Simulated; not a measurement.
# C2H7FSi: reading failed and doubtful runs

3 inputs were typed for C2H7FSi. Each is run as it stands; the log then has to tell whether the result can be used.

Computed with an electronic-structure code, Gaussian basis. Level: the settings change from run to run.

## Step 1: The relaxed structure

The structure was relaxed beforehand with PBE0-D4 in a triple-zeta def2 set.

SMILES `FCC[SiH3]`, 11 atoms, charge 0, spin multiplicity 1.

Atoms are counted from 1 here; the program's logs count them from 0.

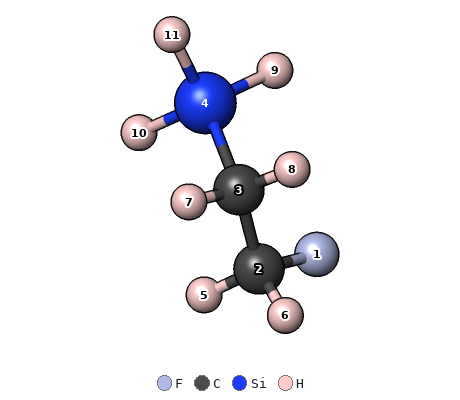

The geometry (fluorine light blue, carbon dark grey, silicon blue, hydrogen pink); atoms are numbered from 1 in the order of the file.

## Step 2: Input 1

Contents of in.yaml:

```yaml
crystal:
  periodic: [false, false, false]
  atoms:
    - {symbol: F, position_ang: [-1.194546, 1.426130, 0.765727]}
    - {symbol: C, position_ang: [0.174689, 1.206440, 0.718166]}
    - {symbol: C, position_ang: [0.460911, -0.259512, 0.498518]}
    - {symbol: Si, position_ang: [-0.403760, -0.993293, -1.008079]}
    - {symbol: H, position_ang: [0.574209, 1.815696, -0.098923]}
    - {symbol: H, position_ang: [0.591128, 1.568640, 1.663075]}
    - {symbol: H, position_ang: [1.540979, -0.386839, 0.365180]}
    - {symbol: H, position_ang: [0.184185, -0.836193, 1.386827]}
    - {symbol: H, position_ang: [-1.867216, -1.120125, -0.800480]}
    - {symbol: H, position_ang: [-0.151610, -0.132027, -2.195589]}
    - {symbol: H, position_ang: [0.156430, -2.345816, -1.273724]}
basis:
  gaussian: {orbitals: def2-mTZVPP, final_grid: {core_spheres: 1, valence_spheres: 1, degree: 1}}
hamiltonian: {xc: {name: r2SCAN}}
```

Command:

```bash
$ dft run in.yaml --threads 2 --pin off --events-out ev --progress --plain --max-ram 4352MiB
```

What it wrote:

```text
Functional definition: r2SCAN
  name "r2SCAN"
  cite "Furness, Kaplan, Ning, Perdew & Sun, J. Phys. Chem. Lett. 11, 8208 (2020) doi:10.1021/acs.jpclett.0c02405"
  cite "Furness, Kaplan, Ning, Perdew & Sun, J. Phys. Chem. Lett. 11, 9248 (2020) doi:10.1021/acs.jpclett.0c03077"
  parent r2scan
  parameter k0 = 0.174
  parameter k1 = 0.065
  parameter a1 = 4.9479
  exchange = r2scan_x(k0 = k0, k1 = k1, a1 = a1)
  correlation = r2scan_c
1170 factors; their error is unknown
mean field evaluation 1: about -12774.7881 eV, gradient 5.4e1 eV
mean field evaluation 2: about -12768.9625 eV, gradient 6.9e1 eV
mean field evaluation 4: about -12781.2053 eV, gradient 2.5e0 eV
mean field evaluation 8: about -12769.2252 eV, gradient 4.5e1 eV
mean field evaluation 16: about -12839.0687 eV, gradient 3.4e1 eV
a density is far from that of the atoms, so the factors are made again for it
1458 factors; integrals over basis functions are off by at most 6.7e-4 eV
mean field evaluation 32: about -12781.1740 eV, gradient 1.6e0 eV
mean field -12844.92100379 eV, -472.0421402891 hartree, gradient 1.7e-5 eV, S^2 0.000000; 0 other end points of the search recorded, 0 dependent functions left out
reference -12844.92106276 eV, -472.0421424561 hartree; 21, 21 occupied and 103, 103 virtual orbitals, 1458 factors
Total energy: -12844.92106276 eV, -472.0421424561 hartree
```

Run time: 6.5 s. Hardware: 2 threads of Arm Neoverse V1, shared host.

Diagnosis: The run converged, but a converged run isn't a right one. The integration grid is far too coarse. Its energy carries the error of the grid. Cure: drop final_grid and take the default grid.

## Step 3: Input 2

Contents of in.yaml:

```yaml
crystal:
  periodic: [true, true, true]
  atoms:
    - {symbol: F, position_ang: [-1.165468, 1.433584, 0.756614]}
    - {symbol: C, position_ang: [0.229536, 1.199920, 0.735055]}
    - {symbol: C, position_ang: [0.450562, -0.298534, 0.529075]}
    - {symbol: Si, position_ang: [-0.375919, -1.000951, -1.003115]}
    - {symbol: H, position_ang: [0.564390, 1.831206, -0.084907]}
    - {symbol: H, position_ang: [0.554267, 1.553700, 1.681946]}
    - {symbol: H, position_ang: [1.559468, -0.387894, 0.329394]}
    - {symbol: H, position_ang: [0.186116, -0.806428, 1.406366]}
    - {symbol: H, position_ang: [-1.867158, -1.085983, -0.767877]}
    - {symbol: H, position_ang: [-0.131700, -0.193132, -2.184678]}
    - {symbol: H, position_ang: [0.200536, -2.337878, -1.288400]}
basis:
  gaussian: {orbitals: def2-SVPD}
hamiltonian: {xc: {name: B3LYP5}}
output: {forces: true}
```

Same command.

What it wrote:

```text
Error: YAML parse error: error: line 2 column 3: crystal: missing field `lattice` (a structure is typed as `lattice` and `atoms`, a molecule's as `atoms` in Å alone, or read from a run's directory, `checkpoint`)
 --> <input>:2:3
  |
1 | crystal:
2 |   periodic: [true, true, true]
  |   ^ crystal: missing field `lattice` (a structure is typed as `lattice` and `atoms`, a molecule's as `atoms` in Å alone, or read from a run's directory, `checkpoint`)
3 |   atoms:
4 |     - {symbol: F, position_ang: [-1.165468, 1.433584, 0.756614]}
  |
```

Run time: 0.05 s. Hardware: 2 threads of Arm Neoverse V1, shared host.

What is wrong: Refused before any calculation. The molecule is marked periodic without a cell. Its coordinates are also moved off the relaxed structure. To mend it, set periodic to false, or give a lattice.

## Step 4: Input 3

Contents of in.yaml:

```yaml
crystal:
  periodic: [false, false, false]
  atoms:
    - {symbol: F, position_ang: [-0.817369, 0.795300, 0.467934]}
    - {symbol: C, position_ang: [0.047691, 0.890650, 0.395160]}
    - {symbol: C, position_ang: [0.189383, -0.328225, 0.162864]}
    - {symbol: Si, position_ang: [-0.212877, -0.699958, -0.721418]}
    - {symbol: H, position_ang: [0.198975, 1.161892, -0.241184]}
    - {symbol: H, position_ang: [0.382104, 1.051253, 0.923353]}
    - {symbol: H, position_ang: [1.098422, -0.182015, 0.049894]}
    - {symbol: H, position_ang: [0.204085, -0.536907, 0.691760]}
    - {symbol: H, position_ang: [-1.415305, -0.847471, -0.441370]}
    - {symbol: H, position_ang: [-0.158386, -0.240264, -1.274176]}
    - {symbol: H, position_ang: [0.289492, -1.694769, -0.983364]}
basis:
  gaussian: {orbitals: STO-3G, final_grid: {core_spheres: 20, valence_spheres: 16, degree: 47}}
hamiltonian: {xc: {name: HF}}
correlation: {method: ccsd, electrons: all}
```

Same command.

What it wrote, shortened:

```text
Functional definition: HF
  name "HF"
  cite "Fock, Z. Phys. 61, 126 (1930) doi:10.1007/BF01340294"
  parent pbe
[...]
411 factors; integrals over basis functions are off by at most 5.8e-5 eV
[...]
mean field -12459.83208511 eV, -457.8903835503 hartree, gradient 2.1e-6 eV, S^2 0.000000; 0 other end points of the search recorded, 0 dependent functions left out
reference -12459.83208511 eV, -457.8903835503 hartree; 21, 21 occupied and 10, 10 virtual orbitals, 411 factors
second order -2.90931479 eV of doubles, -0.00000000 eV of singles
cycle   1  -3.42689346 eV  change   -5.2e-1 eV  update   4.4e-2
[...]
cycle   6  -3.62842996 eV  change   -2.2e-5 eV  update   3.4e-5
Total energy: -12463.46051508 eV, -458.0237258921 hartree
```

Wall time 0.3 s (2 threads of Arm Neoverse V1, shared host).

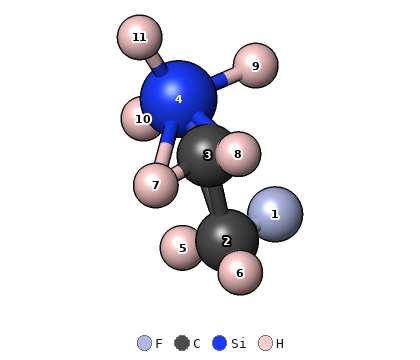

The geometry of this input.

Diagnosis: The run converged, but a converged run isn't a right one. The geometry is squeezed well below its size. The shortest distance is 0.57 Å (C3–H8), against 1.09 Å in the relaxed molecule. Its coordinates are also moved off the relaxed structure. Its energy is no property of the relaxed molecule. Fix: use the relaxed coordinates.

## Step 5: How the tries ended

```csv
input,level,ended,cause,time
1,r2SCAN/def2-mTZVPP,converged,the integration grid is far too coarse,6.5 s
2,B3LYP5/def2-SVPD,refused,the molecule is marked periodic without a cell,0.05 s
3,CCSD/STO-3G,converged,the geometry is squeezed well below its size,0.3 s
```

In words: 2 converged, 1 refused. A refusal costs next to no computing time. The dangerous case is the input that converges on a wrong geometry, charge, spin, basis or grid: often only a look at the input shows it.
